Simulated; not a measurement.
# Magnetic order in a calculation of Fe₂GeO₄

Fe₂GeO₄, cubic, space group Fd3̄m (No. 227). Collinear spins, PBEsol+U. Red arrows stand for moments up, blue ones for moments down; the arrows' direction in space is only a way to draw them. Other atoms are drawn small. Thin lines mark a cell that repeats in the calculation.

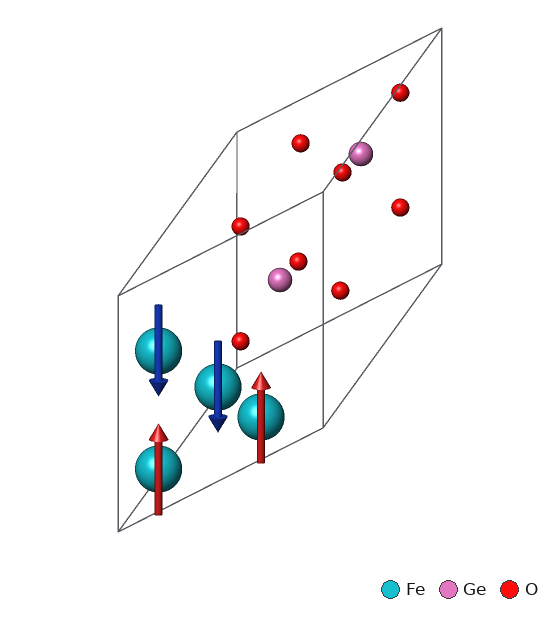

The Fe atoms carry 3.45 μB each, as the program attributes them to the atoms. Counted once each, as many moments point up as down, so the order is antiferromagnetic. Seen from any one Fe atom, of the 6 Fe at 2.97 Å, 2 are parallel and 4 antiparallel; of the 12 Fe at 5.15 Å, 4 are parallel and 8 antiparallel; all twelve Fe at 5.95 Å are parallel. One run doesn't tell whether another order has a lower energy.

Cost of the run (SCF, PBEsol+U, spin-polarised, Fe2GeO4, 14 atoms, k-mesh 6×6×6, cutoff 420 eV): 2.2 min of wall time on 4 threads of Arm Neoverse V1, shared host.
